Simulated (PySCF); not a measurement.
**B3LYP/cc-pVDZ run of SCl2O2 (sulfuryl chloride)**

Aim: the vertical ionisation energy of SCl2O2 (sulfuryl chloride) at B3LYP/cc-pVDZ, from 2 runs. Input form: a Python script.

Program for the calculation: PySCF 2.14.0.

2 further runs of the same task are left out: 1 that didn't finish, 1 set aside as unsound or not needed.

**Measured values to compare with.**

NIST CCCBDB quotes, for the gas: dipole moment 1.81 D.

The runs below are set against these values where they give the same quantity.

## (1) The system as given

SCl2O2: 5 atoms, total charge 0, spin state singlet. As SMILES, `O=S(=O)(Cl)Cl`. Geometry: relaxed at PBE0-D4/def2-TZVP.

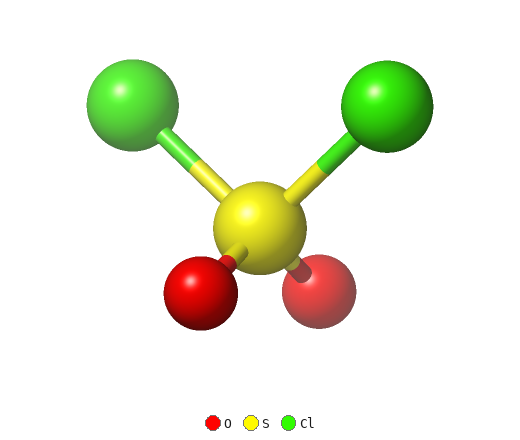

Viewed from a chosen angle; oxygen red, sulfur yellow, chlorine green.

## (2) The energy at B3LYP/cc-pVDZ

File mol.xyz:

```xyz
5
Cl2O2S
O      0.866100     0.300300    -1.246600
S     -0.068500     0.126800    -0.197800
O     -1.381700     0.653700    -0.241000
Cl    -0.209600    -1.845200     0.179900
Cl     0.793700     0.764400     1.505600
```

File job.py:

```python
# O=S(=O)(Cl)Cl
from pyscf import gto, dft

molecule = gto.M(
    atom='mol.xyz',
    max_memory=1860,
    verbose=3,
    basis='cc-pvdz',
)

mf = dft.RKS(molecule, xc='b3lyp')
mf.grids.level = 5
mf.conv_tol = 1e-10
mf.kernel()
if not mf.converged:
    mf = mf.newton().run(mf.mo_coeff, mf.mo_occ)

e_tot = mf.e_tot
print('Final energy', e_tot)
```

The run is started by

```console
$ OMP_NUM_THREADS=1 python job.py
```

The log of the run:

```text
converged SCF energy = -1468.99632300695
Final energy -1468.9963230069484
```

Wall time 19 s (1 thread of Arm Neoverse V1, shared host); peak memory 0.43 GiB.

## (3) The doublet cation

File start.xyz:

```xyz
5

O      0.866100     0.300300    -1.246600
S     -0.068500     0.126800    -0.197800
O     -1.381700     0.653700    -0.241000
Cl    -0.209600    -1.845200     0.179900
Cl     0.793700     0.764400     1.505600
```

File run.py:

```python
from pyscf import gto, dft

molecule = gto.Mole()
molecule.atom = 'start.xyz'
molecule.spin = 1
molecule.charge = 1
molecule.max_memory = 1860
molecule.verbose = 3
molecule.basis = 'cc-pvdz'
molecule.build()

mf = dft.UKS(molecule, xc='b3lyp')
mf.grids.level = 5
mf.conv_tol = 1e-10
mf.kernel()
if not mf.converged:
    mf = mf.newton().run(mf.mo_coeff, mf.mo_occ)

etot = mf.e_tot
print('Final energy', etot)
```

The run is started by

```console
$ OMP_NUM_THREADS=1 python run.py
```

The log of the run:

```text
WARN: HOMO -0.444707629995125 >= LUMO -0.444116683533716

WARN: HOMO -0.557155473478832 >= LUMO -0.556366463067315

converged SCF energy = -1468.56150401291  <S^2> = 0.75896552  2S+1 = 2.0089455
Final energy -1468.5615040129114
```

It took 64 s on 1 thread of Arm Neoverse V1, shared host; peak memory 0.45 GiB.

## (4) What came out

Level: B3LYP/cc-pVDZ.

```
                                          quantity           value
                      singlet SCl2O2: total energy  -1468.99632 Eh
                     singlet SCl2O2: dipole moment          1.45 D
                       singlet SCl2O2: HOMO energy        -9.33 eV
                       singlet SCl2O2: LUMO energy        -3.09 eV
                     singlet SCl2O2: HOMO–LUMO gap         6.24 eV
                      doublet cation: total energy  -1468.56150 Eh
doublet cation: HOMO energy (highest over α and β)       -15.64 eV
 doublet cation: LUMO energy (lowest over α and β)       -14.33 eV
                              doublet cation: ⟨S²⟩           0.759
vertical ionisation energy (to the doublet cation)       11.832 eV
```

**Reading.** The vertical ionisation energy comes to 11.83 eV (1142 kJ/mol). −ε(HOMO) before ionisation, 9.33 eV, is 2.50 eV below this ionisation energy. Mulliken charges (singlet SCl2O2) run from -0.32 on O3 to +0.77 on S2; they depend strongly on the basis. At B3LYP/cc-pVDZ: Experiment gives 1.81 D for the dipole moment (NIST CCCBDB), so the computed value is 0.36 D (20 %) too low. Mulliken charges (doublet cation) run from -0.11 on O1 to +0.76 on S2.
